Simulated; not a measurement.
# AlGaH+ (quintet): inputs that go wrong

2 inputs are run for AlGaH+ (quintet) as typed; the log has to tell whether the result can be used and what must change.

Method: the settings change from run to run; program: unnamed code, Gaussian basis.

14 further runs of the same task are left out: 9 that didn't finish, 5 set aside as unsound or not needed.

### 1 What is computed

The geometry is a PBE0/def2-TZVP stationary point (not a proven minimum) of the parent state, kept for this charge and spin. No spin-orbit coupling is included. The filled d shell of Ga may be among the frozen orbitals whatever the setting's name suggests; the logs give the count.

3 atoms, charge 1, spin multiplicity 5.

Atoms are counted from 1 here; the program's logs count them from 0.

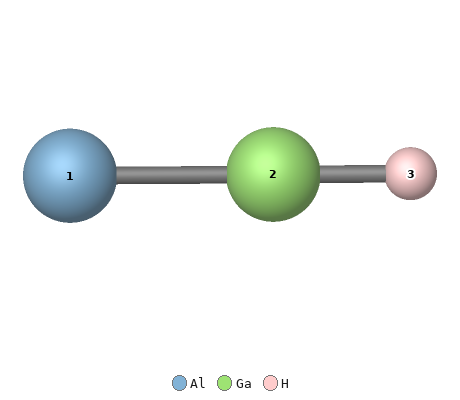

The structure; aluminium light blue, gallium green, hydrogen pink; atoms are numbered from 1 in the order of the file.

Coordinates:

```
Al    0.0000    0.0000    2.0585
Ga    0.0000    0.0000   -0.2499
H     0.0000    0.0000   -1.8086
```

### 2 Attempt 1

in.yaml reads:

```yaml
crystal:
  periodic: [false, false, false]
  atoms:
    - {symbol: Al, position_ang: [0.000000, 0.000000, 2.058500]}
    - {symbol: Ga, position_ang: [0.000000, 0.000000, -0.249900]}
    - {symbol: H, position_ang: [0.000000, 0.000000, -1.808600]}
basis:
  gaussian: {orbitals: 6-31G}
total_charge: 1
magnetization: {spin_polarized: false, initial_magnetization: 4}
correlation: {method: mp2, electrons: outside_noble_gas}
scf: {lower_state_search: light}
symmetry: c1
```

Run with:

```console
dft run in.yaml --threads 1 --pin off --events-out ev --progress --plain --max-ram 2393MiB
```

Output:

```text
Error: YAML parse error: error: line 13 column 1: unknown field `symmetry`, expected one of crystal, accuracy, basis, kpoints, hamiltonian, magnetization, projection, total_charge, correlation, batch, efield, external_charges, scf, relax, neb, saddle, md, ramp, phonons, dielectric, real_time, elastic, magnetic_configurations, gw, evaluate, workflow, output, checkpoint, execution
  --> <input>:13:1
   |
11 | correlation: {method: mp2, electrons: outside_noble_gas}
12 | scf: {lower_state_search: light}
13 | symmetry: c1
   | ^ unknown field `symmetry`, expected one of crystal, accuracy, basis, kpoints, hamiltonian, magnetization, projection, total_charge, correlation, batch, efield, external_charges, scf, relax, neb, saddle, md, ramp, phonons, dielectric, real_time, elastic, magnetic_configurations, gw, evaluate, workflow, output, checkpoint, execution
```

It took 0.03 s on 1 thread of Arm Neoverse V2, shared host.

**Diagnosis.** The run was refused. The input holds a key that the program doesn't read here. To mend it, remove it or spell it as the reference does.

### 3 Attempt 2

in.yaml reads:

```yaml
crystal:
  periodic: [false, false, false]
  atoms:
    - {symbol: Al, position_ang: [0.000000, 0.000000, 2.058500]}
    - {symbol: Ga, position_ang: [0.000000, 0.000000, -0.249900]}
    - {symbol: H, position_ang: [0.000000, 0.000000, -1.808600]}
basis:
  gaussian: {orbitals: 6-31G}
total_charge: 1
magnetization: {spin_polarized: false, initial_magnetization: 4}
hamiltonian: {xc: {name: r2SCAN}, pseudopotentials: {relativity: none}}
correlation: {method: ccsd_t, frozen_orbitals: {Al: 20}}
```

Launched as before.

Output:

```text
Functional definition: r2SCAN
  name "r2SCAN"
  cite "Furness, Kaplan, Ning, Perdew & Sun, J. Phys. Chem. Lett. 11, 8208 (2020) doi:10.1021/acs.jpclett.0c02405"
  cite "Furness, Kaplan, Ning, Perdew & Sun, J. Phys. Chem. Lett. 11, 9248 (2020) doi:10.1021/acs.jpclett.0c03077"
  parent r2scan
  parameter k0 = 0.174
  parameter k1 = 0.065
  parameter a1 = 4.9479
  exchange = r2scan_x(k0 = k0, k1 = k1, a1 = a1)
  correlation = r2scan_c
Error: "frozen_orbitals" has no count for Ga
```

Run time: 0.24 s. Hardware: 1 thread of Arm Neoverse V2, shared host.

**Diagnosis.** The run was refused. The frozen-orbital counts are incomplete or too large. To mend it, leave frozen_orbitals out, or give each element a count that its core has.

### 4 How the runs ended

| attempt | level | ended | cause | time |
| --- | --- | --- | --- | --- |
| 1 | MP2 on ROHF/6-31G | refused | the input holds a key that the program doesn't read here | 0.03 s |
| 2 | CCSD(T)/6-31G | refused | the frozen-orbital counts are incomplete or too large | 0.24 s |

2 refused.
